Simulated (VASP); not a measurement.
# CsH: electron bands

CsH (space group Pm3̄m, No. 221); a = 3.818 Å. The bands below were calculated in VASP with the LDA functional and spin–orbit coupling (8 × 8 × 8 k-points). Zero is the top of the valence band.

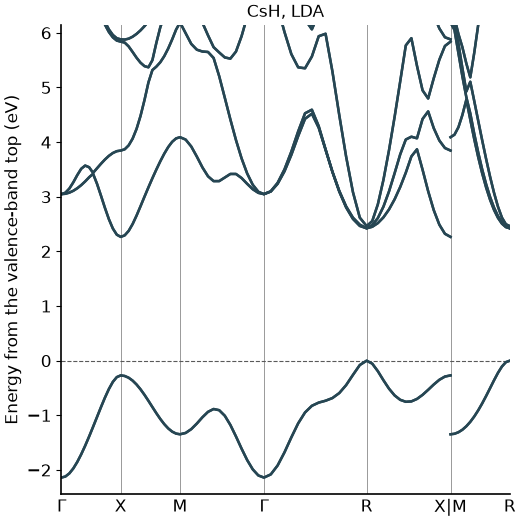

Along this path the valence-band top lies at R and the conduction-band bottom at X. The gap between them is 2.27 eV and indirect; the smallest vertical gap is 2.42 eV, at R. The uppermost valence band stands alone and spans 2.1 eV. LDA as a rule gives too small a gap, so the measured one is probably larger. The run says nothing on whether this crystal structure is the stable one.

The run (VASP, SCF and bands, LDA, spin-orbit, CsH, 2 atoms, k-mesh 8×8×8, cutoff 400 eV) took 34 s on 4 MPI ranks of AMD EPYC 7R43 (Zen 3), shared host.
